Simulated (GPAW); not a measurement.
**Collinear magnetic orders of CoO with GPAW**

Aim: find out whether CoO carries moments, and which collinear order costs least.

Program: GPAW 26.7.0. Level of theory: LDA; plane waves with GPAW's PAW setups, scalar-relativistic. Results are calculated unless marked as measured.

## (1) Starting point

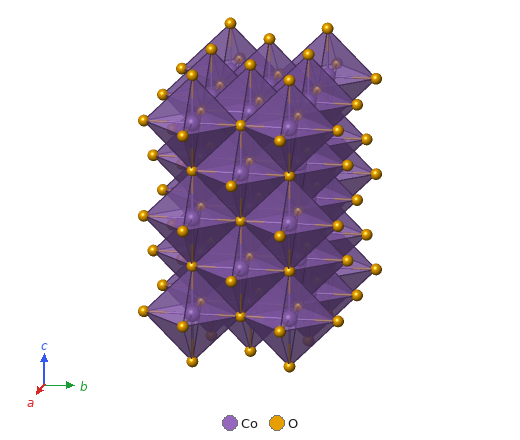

The cell as given, slightly off an axis (cobalt purple, oxygen orange). 2×1×2 cells are drawn. This picture shows the conventional cell, with its axes. Some periodic images of atoms are drawn too.

Coordinates:

```cif
data_structure
_symmetry_space_group_name_H-M 'Fm-3m'
_symmetry_Int_Tables_number 225
_cell_length_a 4.2630
_cell_length_b 4.2630
_cell_length_c 4.2630
_cell_angle_alpha 90.000
_cell_angle_beta 90.000
_cell_angle_gamma 90.000
_cell_volume 77.47
loop_
_atom_site_label
_atom_site_type_symbol
_atom_site_symmetry_multiplicity
_atom_site_Wyckoff_symbol
_atom_site_fract_x
_atom_site_fract_y
_atom_site_fract_z
_atom_site_occupancy
Co1 Co 4 a 0.00000 0.00000 0.00000 1
O1 O 4 b 0.50000 0.00000 0.00000 1
```

The settings of this session are not all sound (see the inputs), so it shows what such settings give, not the properties of the crystal.

## (2) Order 1, typed as ferro +

Parallel moments need no larger cell; this start tests for a ferromagnetic state only.

order1.py

```python
import json
import numpy as np
from ase import Atoms
from ase.parallel import paropen, parprint
from gpaw import GPAW

atoms = Atoms(['Co', 'O'],
    cell=[[0.0, 2.1315, 2.1315],
         [2.1315, 0.0, 2.1315],
         [2.1315, 2.1315, 0.0]],
    scaled_positions=[[0.0, 0.0, 0.0],
         [0.5, 0.5, 0.5]],
    pbc=True,
    magmoms=[3.0, 0.0])
atoms.calc = GPAW(mode={'name': 'pw', 'ecut': 700},
    xc='LDA',
    kpts={'size': (4, 4, 4), 'gamma': True},
    occupations={'name': 'fermi-dirac', 'width': 0.005},
    convergence={'density': 1e-05, 'energy': 1e-05},
    maxiter=200,
    txt='order1.txt')
e = atoms.get_potential_energy(force_consistent=True)
res = {'free_energy': e, 'energy_sigma0': atoms.get_potential_energy(), 'fermi_energy': atoms.calc.get_fermi_level()}
res['moments'] = atoms.get_magnetic_moments().tolist()
res['total'] = atoms.get_magnetic_moment()
parprint('site moments (muB):', np.round(res['moments'], 3))
parprint(f"total moment: {res['total']:.3f} muB")
parprint(f'free energy: {e:.6f} eV')
atoms.calc.write('order1.gpw')
with paropen('results.json', 'w') as f:
    json.dump(res, f)
```

On the command line:

```
$ OMP_NUM_THREADS=1 python3 order1.py > order1.log
```

The log of the run:

```text
site moments (muB): [2.101 0.144]
total moment: 2.375 muB
free energy: -16.188211 eV

--- order1.txt ---
Input parameters:
  mode=PW(ecut=700),
  convergence={'density': 1e-05, 'energy': 1e-05},
  kpts=MonkhorstPack(size=(4, 4, 4), gamma=True),
  maxiter=200,
  occupations=Occupations(name='fermi-dirac', width=0.005),
  xc=XC(name='LDA')

Diagonalizing LCAO Hamiltonian
Converting LCAO to pw mode

              O

       Co

Atoms  # Å, Bohr magnetons
|   | symbol |        x |        y |        z |    initial magnetic moments |
|---|--------|----------|----------|----------|-----------------------------|
| 0 |     Co | 0.000000 | 0.000000 | 0.000000 | ( 0.0000,  0.0000,  3.0000) |
| 1 |      O | 2.131500 | 2.131500 | 2.131500 | ( 0.0000,  0.0000,  0.0000) |

Unit cell  # Å
| periodic |        x |        y |        z |  lengths |    angles |
|----------|----------|----------|----------|----------|-----------|
|      yes | 0.000000 | 2.131500 | 2.131500 | 3.014396 | 60.000000 |
|      yes | 2.131500 | 0.000000 | 2.131500 | 3.014396 | 60.000000 |
|      yes | 2.131500 | 2.131500 | 0.000000 | 3.014396 | 60.000000 |

Number of symmetries: 48

BZ-sampling:
  Number of BZ points: 64
  Number of IBZ points: 8

  Monkhorst-Pack size: [4, 4, 4]
  Monkhorst-Pack shift: [0.125, 0.125, 0.125]

K-points  # in reciprocal-cell coordinates
|   |                                coordinates |     weight |
|---|--------------------------------------------|------------|
| 0 | (  0.00000000,   0.00000000,   0.00000000) | 0.01562500 |
| 1 | (  0.25000000,   0.25000000,   0.00000000) | 0.09375000 |
| 2 | (  0.25000000,   0.25000000,   0.25000000) | 0.12500000 |
| 3 | (  0.50000000,   0.25000000,  -0.25000000) | 0.09375000 |
| 4 | (  0.50000000,   0.25000000,   0.25000000) | 0.18750000 |
| 5 | (  0.50000000,   0.50000000,   0.00000000) | 0.04687500 |
| 6 | (  0.50000000,   0.50000000,   0.25000000) | 0.37500000 |
| 7 | (  0.50000000,   0.50000000,   0.50000000) | 0.06250000 |

Plane wave coefficients: 869
Cutoff: 700.0 eV

Spin-components: 2 (collinear spins)
Bands:           13
Projectors:      11
Spin-degeneracy: 1
Datatype:        complex128

Parallelization:
  kpt:    1
  domain: 1
  band:   1

Density:
  Valence electrons: 15.0
  Components: 2
  Grid points: [20 20 20]
  Charge: 0.0  # |e|

Potential:
  Grid points: [20 20 20]

species:
  Co:
    name:    Cobalt
    Z:       27.0
    valence: 9
    core:    18
    charge:  0.0  # [|e|]
    compensation charges:
      type: gauss
      rc: 0.32  # [Å]
      lmax: 2
    cutoffs:
      filter: 1.87  # [Å]
      core: 2.55  # [Å]
    projectors
    | kind |    occ | energy [eV] | rcut [Å] |
    |------|--------|-------------|----------|
    |   4s |  2.000 |      -5.672 |    1.005 |
    |   4p |  0.000 |      -1.387 |    1.058 |
    |   3d |  7.000 |      -8.461 |    1.005 |
    |    s |        |      21.539 |    1.005 |
    |    p |        |      25.825 |    1.058 |
    |    d |        |      18.750 |    1.005 |

    Using partial waves for Co as LCAO basis

  O:
    name:    Oxygen
    Z:       8.0
    valence: 6
    core:    2
    charge:  0.0  # [|e|]
    compensation charges:
      type: gauss
      rc: 0.21  # [Å]
      lmax: 2
    cutoffs:
      filter: 1.17  # [Å]
      core: 0.83  # [Å]
    projectors
    | kind |    occ | energy [eV] | rcut [Å] |
    |------|--------|-------------|----------|
    |   2s |  2.000 |     -23.752 |    0.688 |
    |   2p |  4.000 |      -9.195 |    0.598 |
    |    s |        |       3.459 |    0.688 |
    |    p |        |      18.016 |    0.598 |
    |    d |        |       0.000 |    0.619 |

    Using partial waves for O as LCAO basis

Reference energy: -39866.174772  # eV

eigensolver:
  PPCG
  Converge bands: occupied
  niter=2

density mixing:
  MSR1-Mixer
  Pratt-step length: 0.05
  Maximum mixing coefficient: 0.75
  Old densities: 10
  SVD Regularization: 0.005
  Good broyden scale: 1.0
  Trust region scale: 1.0
  Backstep threshold: 4.0
  History deletion threshold: 6.0
  Fourier metric: weight=20.0, sigma=0.015

occupation numbers:
  Fermi-Dirac:
    width: 0.0050  # eV

poisson solver:
  ecut: 5600.0  # eV

xc functional:
  name: None

convergence criteria:
- Maximum integral of absolute [dens]ity change: 1e-05 electrons / valence electron
- Maximum [total energy] change in last 3 cyles: 1e-05 eV / valence electron
- Maximum integral of absolute [eigenst]ate change: 4e-08 eV^2 / valence electron
maximum number of iterations: 200

SCF iterations
|iter     |      energy | eigst |  dens |  magmom |
|---------|-------------|-------|-------|---------|
|iter:   1|       0s |  -16.715276 | +0.33 |       |  +3.0020|
|iter:   2|       1s |  -16.514097 | -1.51 | -0.91 |  +3.0019|
|iter:   3|       1s |  -16.136621 | -1.74 | -0.96 |  +3.0011|
|iter:   4|       1s |  -16.178349 | -1.82 | -1.12 |  +2.7623|
|iter:   5|       2s |  -16.178166 | -2.23 | -1.46 |  +2.7224|
|iter:   6|       2s |  -16.181947 | -2.73 | -1.44 |  +2.5549|
|iter:   7|       2s |  -16.187270 | -3.13 | -1.84 |  +2.3517|
|iter:   8|       3s |  -16.187467 | -4.20 | -2.26 |  +2.4022|
|iter:   9|       3s |  -16.187578 | -4.67 | -2.54 |  +2.3805|
|iter:  10|       3s |  -16.187589c| -5.63 | -3.15 |  +2.3745|
|iter:  11|       4s |  -16.187590c| -7.14 | -3.84 |  +2.3748|
|iter:  12|       4s |  -16.187590c| -7.81c| -4.48 |  +2.3751|
|iter:  13|       4s |  -16.187590c| -8.18c| -4.76 |  +2.3751|
|iter:  14|       4s |  -16.187590c| -8.63c| -5.07c|  +2.3750|

Converged in 14 steps
Energy contributions relative to reference atoms: (reference = -39866.174772)

Energy contributions:
  Kinetic:          19.095977
  Coulomb:         -17.215232
  Zero:              0.100655
  External:          0.000000
  Xc:              -18.168370
  Entropy:          -0.001242
  Spinorbit:         0.000000
  ----------------------------
  Free energy:     -16.188211
  Extrapolated:    -16.187590

dipole moment: (-11.420041, -11.420041, -11.420041)  # |e|*Ang

Total magnetic moment: (0.000000, 0.000000, 2.375023)

Local magnetic moments
|        x |        y |        z |
|----------|----------|----------|
| 0.000000 | 0.000000 | 2.100686 |  # Co   0
| 0.000000 | 0.000000 | 0.144266 |  # O    1

Fermi level: 8.395
Eigenvalues  # (at kpt = [0.000, 0.000, 0.000])
| band index |      eig [eV] | occ [0-1] |      eig [eV] | occ [0-1] |
|------------|---------------|-----------|---------------|-----------|
|          0 |       -11.807 |     1.000 |       -11.473 |     1.000 |
|          1 |         4.968 |     1.000 |         5.329 |     1.000 |
|          2 |         4.968 |     1.000 |         5.329 |     1.000 |
|          3 |         4.968 |     1.000 |         5.329 |     1.000 |
|          4 |         5.549 |     1.000 |         7.273 |     1.000 |
|          5 |         5.549 |     1.000 |         7.273 |     1.000 |
|          6 |         5.549 |     1.000 |         7.273 |     1.000 |
|          7 |         5.583 |     1.000 |         7.875 |     1.000 |
|          8 |         5.583 |     1.000 |         7.875 |     1.000 |
|          9 |         9.173 |     0.000 |         9.609 |     0.000 |
|         10 |        26.196 |     0.000 |        26.775 |     0.000 |
|         11 |        26.196 |     0.000 |        26.775 |     0.000 |
|         12 |        26.196 |     0.000 |        26.775 |     0.000 |

No gap
No difference between direct/indirect transitions
```

It took 7.6 s on 1 MPI rank of Arm Neoverse V1, shared host; peak memory 0.14 GiB.

Spin moment in the augmentation sphere by atom:

| atom | spin moment in the augmentation sphere (μB) |
| --- | --- |
| Co1 | 2.10 |
| O2 | 0.14 |

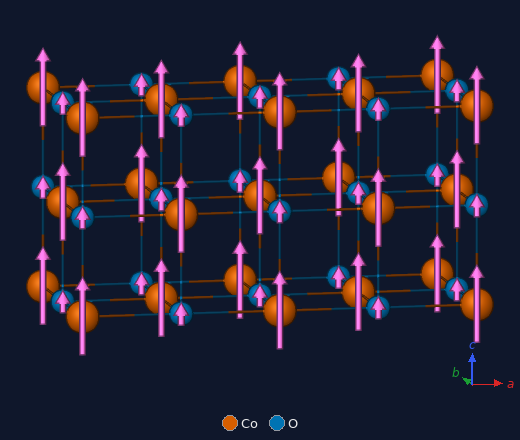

Spin moment in the augmentation sphere as arrows, the longest 2.10 μB. Up and down stand for the sign. Arrows give size and sign along the axis of quantisation, drawn up and down the page. Each arrow also spans its atom, so small moments look longer than they are. 2×1×1 conventional cells are drawn. Some periodic images of atoms are drawn too.

Read from the output:

| Property | Result |
| --- | --- |
| magnetization | 2.375 μB |
| final state | ferromagnetic |

After 14 cycles the largest moment stands at 2.10 μB.

## (3) Order 2, typed as antiferro q=(0,0,1/2) +-

Reversing part of the moments tests the sign of the couplings between them.

This order needs a doubled cell of 4 atoms. Its mesh is chosen so that both cells sample the same points.

order2.py

```python
import json
import numpy as np
from ase import Atoms
from ase.parallel import paropen, parprint
from gpaw import GPAW

atoms = Atoms(['Co', 'Co', 'O', 'O'],
    cell=[[0.0, 2.1315, 2.1315],
         [2.1315, 0.0, 2.1315],
         [4.263, 4.263, 0.0]],
    scaled_positions=[[0.0, 0.0, 0.0],
         [0.0, 0.0, 0.5],
         [0.5, 0.5, 0.25],
         [0.5, 0.5, 0.75]],
    pbc=True,
    magmoms=[3.0, -3.0, 0.0, 0.0])
atoms.calc = GPAW(mode={'name': 'pw', 'ecut': 700},
    xc='LDA',
    kpts={'size': (4, 4, 2), 'gamma': True},
    occupations={'name': 'fermi-dirac', 'width': 0.005},
    convergence={'density': 1e-05, 'energy': 1e-05},
    maxiter=200,
    txt='order2.txt')
e = atoms.get_potential_energy(force_consistent=True)
res = {'free_energy': e, 'energy_sigma0': atoms.get_potential_energy(), 'fermi_energy': atoms.calc.get_fermi_level()}
res['moments'] = atoms.get_magnetic_moments().tolist()
res['total'] = atoms.get_magnetic_moment()
parprint('site moments (muB):', np.round(res['moments'], 3))
parprint(f"total moment: {res['total']:.3f} muB")
parprint(f'free energy: {e:.6f} eV')
atoms.calc.write('order2.gpw')
with paropen('results.json', 'w') as f:
    json.dump(res, f)
```

On the command line:

```
$ OMP_NUM_THREADS=1 python3 order2.py > order2.log
```

The log of the run:

```text
site moments (muB): [ 2.378 -2.378  0.     0.   ]
total moment: -0.000 muB
free energy: -32.546855 eV

--- order2.txt ---
Input parameters:
  mode=PW(ecut=700),
  convergence={'density': 1e-05, 'energy': 1e-05},
  kpts=MonkhorstPack(size=(4, 4, 2), gamma=True),
  maxiter=200,
  occupations=Occupations(name='fermi-dirac', width=0.005),
  xc=XC(name='LDA')

Diagonalizing LCAO Hamiltonian
Converting LCAO to pw mode

                    O
              O

              Co
       Co

Atoms  # Å, Bohr magnetons
|   | symbol |        x |        y |        z |    initial magnetic moments |
|---|--------|----------|----------|----------|-----------------------------|
| 0 |     Co | 0.000000 | 0.000000 | 0.000000 | ( 0.0000,  0.0000,  3.0000) |
| 1 |     Co | 2.131500 | 2.131500 | 0.000000 | ( 0.0000,  0.0000, -3.0000) |
| 2 |      O | 2.131500 | 2.131500 | 2.131500 | ( 0.0000,  0.0000,  0.0000) |
| 3 |      O | 4.263000 | 4.263000 | 2.131500 | ( 0.0000,  0.0000,  0.0000) |

Unit cell  # Å
| periodic |        x |        y |        z |  lengths |    angles |
|----------|----------|----------|----------|----------|-----------|
|      yes | 0.000000 | 2.131500 | 2.131500 | 3.014396 | 60.000000 |
|      yes | 2.131500 | 0.000000 | 2.131500 | 3.014396 | 60.000000 |
|      yes | 4.263000 | 4.263000 | 0.000000 | 6.028792 | 60.000000 |

Number of symmetries: 4

BZ-sampling:
  Number of BZ points: 32
  Number of IBZ points: 14

  Monkhorst-Pack size: [4, 4, 2]
  Monkhorst-Pack shift: [0.125, 0.125, 0.25]

Plane wave coefficients: 1665
Cutoff: 700.0 eV

Spin-components: 2 (collinear spins)
Bands:           22
Projectors:      22
Spin-degeneracy: 1
Datatype:        complex128

Parallelization:
  kpt:    1
  domain: 1
  band:   1

Density:
  Valence electrons: 30.0
  Components: 2
  Grid points: [20 20 40]
  Charge: 0.0  # |e|

Potential:
  Grid points: [20 20 40]

[... setups left out ...]
Reference energy: -79732.349545  # eV

eigensolver:
  PPCG
  Converge bands: occupied
  niter=2

density mixing:
  MSR1-Mixer
  Pratt-step length: 0.05
  Maximum mixing coefficient: 0.75
  Old densities: 10
  SVD Regularization: 0.005
  Good broyden scale: 1.0
  Trust region scale: 1.0
  Backstep threshold: 4.0
  History deletion threshold: 6.0
  Fourier metric: weight=20.0, sigma=0.015

occupation numbers:
  Fermi-Dirac:
    width: 0.0050  # eV

poisson solver:
  ecut: 5600.0  # eV

xc functional:
  name: None

convergence criteria:
- Maximum integral of absolute [dens]ity change: 1e-05 electrons / valence electron
- Maximum [total energy] change in last 3 cyles: 1e-05 eV / valence electron
- Maximum integral of absolute [eigenst]ate change: 4e-08 eV^2 / valence electron
maximum number of iterations: 200

SCF iterations
|iter     |      energy | eigst |  dens |  magmom |
|---------|-------------|-------|-------|---------|
|iter:   1|       0s |  -33.498887 | +0.30 |       |  +0.0000|
|iter:   2|       1s |  -33.159048 | -1.34 | -0.93 |  +0.0000|
|iter:   3|       3s |  -32.498536 | -1.51 | -0.97 |  -0.0000|
|iter:   4|       5s |  -32.526091 | -2.37 | -1.30 |  +0.0000|
|iter:   5|       7s |  -32.543701 | -2.82 | -1.63 |  -0.0000|
|iter:   6|       8s |  -32.545928 | -3.36 | -1.92 |  +0.0000|
|iter:   7|      10s |  -32.546100 | -4.75 | -2.67 |  -0.0000|
|iter:   8|      12s |  -32.546997 | -4.88 | -3.02 |  +0.0018|
|iter:   9|      14s |  -32.546057 | -4.97 | -2.14 |  +0.0000|
|iter:  10|      15s |  -32.546374 | -5.46 | -3.24 |  +0.0010|
|iter:  11|      17s |  -32.546060 | -5.61 | -2.30 |  +0.0001|
|iter:  12|      19s |  -32.546060 | -7.37 | -3.99 |  +0.0001|
|iter:  13|      20s |  -32.546060c| -7.94c| -3.99 |  +0.0001|
|iter:  14|      22s |  -32.546059c| -7.81c| -3.87 |  +0.0000|
|iter:  15|      23s |  -32.546059c| -7.77c| -4.47 |  -0.0000|
|iter:  16|      24s |  -32.546059c| -8.47c| -5.16c|  -0.0000|

Converged in 16 steps
Energy contributions relative to reference atoms: (reference = -79732.349545)

Energy contributions:
  Kinetic:          42.205656
  Coulomb:         -37.649164
  Zero:              0.197760
  External:          0.000000
  Xc:              -37.299514
  Entropy:          -0.001593
  Spinorbit:         0.000000
  ----------------------------
  Free energy:     -32.546855
  Extrapolated:    -32.546059

dipole moment: (-22.844572, -22.844572, -22.844571)  # |e|*Ang

Total magnetic moment: (0.000000, 0.000000, -0.000000)

Local magnetic moments
|        x |        y |         z |
|----------|----------|-----------|
| 0.000000 | 0.000000 |  2.377963 |  # Co   0
| 0.000000 | 0.000000 | -2.377963 |  # Co   1
| 0.000000 | 0.000000 |  0.000001 |  # O    2
| 0.000000 | 0.000000 |  0.000001 |  # O    3

Fermi level: 8.309
Eigenvalues  # (at kpt = [0.000, 0.000, 0.000])
| band index |      eig [eV] | occ [0-1] |      eig [eV] | occ [0-1] |
|------------|---------------|-----------|---------------|-----------|
|          0 |       -11.534 |     1.000 |       -11.534 |     1.000 |
|        ... |               |           |               |           |
|          8 |         5.714 |     1.000 |         5.714 |     1.000 |
|          9 |         5.714 |     1.000 |         5.714 |     1.000 |
|         10 |         5.810 |     1.000 |         5.810 |     1.000 |
|         11 |         6.396 |     1.000 |         6.396 |     1.000 |
|         12 |         6.396 |     1.000 |         6.396 |     1.000 |
|         13 |         7.888 |     1.000 |         7.888 |     1.000 |
|         14 |         7.888 |     1.000 |         7.888 |     1.000 |
|         15 |         8.138 |     1.000 |         8.138 |     1.000 |
|         16 |         9.417 |     0.000 |         9.417 |     0.000 |
|         17 |         9.982 |     0.000 |         9.982 |     0.000 |
|         18 |         9.982 |     0.000 |         9.982 |     0.000 |
|         19 |        13.332 |     0.000 |        13.332 |     0.000 |
|         20 |        17.727 |     0.000 |        17.727 |     0.000 |
|         21 |        21.689 |     0.000 |        21.689 |     0.000 |

No gap
No difference between direct/indirect transitions
```

Wall time 30 s (1 MPI rank); peak memory 0.19 GiB.

Spin moment in the augmentation sphere by atom:

| atom | spin moment in the augmentation sphere (μB) |
| --- | --- |
| Co1 | 2.38 |
| Co2 | -2.38 |
| O3 | 0.00 |
| O4 | 0.00 |

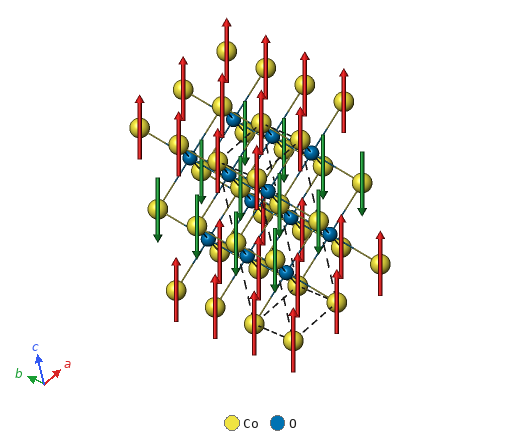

Spin moment in the augmentation sphere as arrows, the longest 2.38 μB. Up and down stand for the sign. Arrows give size and sign along the axis of quantisation, drawn up and down the page. The two directions have two colours. Bonds to atoms that aren't drawn are left out. 2×3×1 cells are drawn. Some periodic images of atoms are drawn too.

This step gave:

```
magnetization : 0 μB
final state   : antiferromagnetic
```

It lies 85.2 meV a seeded atom under the first start, and its largest moment is 2.38 μB against 2.10 μB.

(Continued in part 2 of 2.)

[Logs and program files are shortened in this print: banners, set-up blocks, solver, clock and traceback lines can be left out without a mark of their own.]

[Logs are printed without paths, hosts, clocks, repeated set-up lines and the standing remarks that a program may print on its own settings, such as how far it seeks lower states.]

[Hosts, paths, dates, database ids (printed as entryN), source tags and the programs' standing remarks are cut or masked in the printed files.]

[Where a cell is said to come from a database of computed structures, the database is the Materials Project.]
